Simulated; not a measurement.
Single-point calculation of H$_{2}$O

System: H$_{2}$O.
Method: RKS r2SCAN-D4/def2-TZVPPD.

The input adds 3 ghost centres (basis functions without nuclei or electrons, not drawn) at the places of a partner molecule, so the energy is that in the basis of the pair. The geometry: rigid move from PBE0-D4/def2-TZVP.

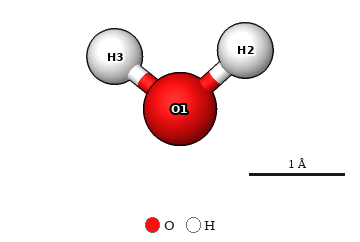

*The input geometry (ball-and-stick view, seen at an oblique angle; atoms are numbered from 1 in the order of the input).*

Bond lengths as drawn: H–O 0.96 Å.

## Input
```yaml
crystal:
  periodic: [false, false, false]
  atoms:
    - {symbol: O, position_ang: [-0.257976, -0.178201, -1.875263]}
    - {symbol: H, position_ang: [0.635087, -0.513043, -1.768259]}
    - {symbol: H, position_ang: [-0.321246, 0.547152, -1.248429]}
basis:
  gaussian:
    orbitals: "def2-TZVPPD.json"
    ghost_atoms:
      - {symbol: S, position_ang: [-0.524624, -1.305772, 4.783316]}
      - {symbol: C, position_ang: [-0.051799, 0.128769, 4.463364]}
      - {symbol: S, position_ang: [0.423552, 1.571307, 4.139834]}
hamiltonian: {xc: r2scan, dispersion: d4}
```

Run as:
```bash
dft run in.yaml --threads 4 --pin off --events-out ev --progress --plain --max-ram 9574MiB
```

## The program's output
```
Functional definition: r2SCAN
  name "r2SCAN"
  cite "Furness, Kaplan, Ning, Perdew & Sun, J. Phys. Chem. Lett. 11, 8208 (2020) doi:10.1021/acs.jpclett.0c02405"
  cite "Furness, Kaplan, Ning, Perdew & Sun, J. Phys. Chem. Lett. 11, 9248 (2020) doi:10.1021/acs.jpclett.0c03077"
  parent r2scan
  parameter k0 = 0.174
  parameter k1 = 0.065
  parameter a1 = 4.9479
  exchange = r2scan_x(k0 = k0, k1 = k1, a1 = a1)
  correlation = r2scan_c
1088 factors; their error is unknown
mean field evaluation 1: about -2074.8432 eV, gradient 5.5e1 eV
mean field evaluation 2: about -2060.5874 eV, gradient 1.0e2 eV
mean field evaluation 4: about -2079.6492 eV, gradient 8.6e-1 eV
mean field evaluation 8: about -2079.6454 eV, gradient 2.3e-1 eV
mean field -2079.64539908 eV, -76.4255587820 hartree, gradient 5.1e-5 eV, S^2 0.000000; 0 other end points of the search recorded, 0 dependent functions left out
reference -2079.64541280 eV, -76.4255592862 hartree; 5, 5 occupied and 208, 208 virtual orbitals, 1088 factors
Total energy: -2079.64668676 eV, -76.4256061034 hartree
```

## Results in brief

| quantity | value |
| --- | --- |
| outcome | converged |
| total energy | −2079.6467 eV |
| mean-field energy | −2079.6454 eV |
| dispersion energy | −0.0013 eV |
| SCF solution under orbital rotations | stable |
| hardware | 4 threads of Arm Neoverse V1, 23 GiB of memory available, shared host |
| wall time | 1.4 s (CPU time 4.3 s) |
| peak memory | 0.43 GiB |
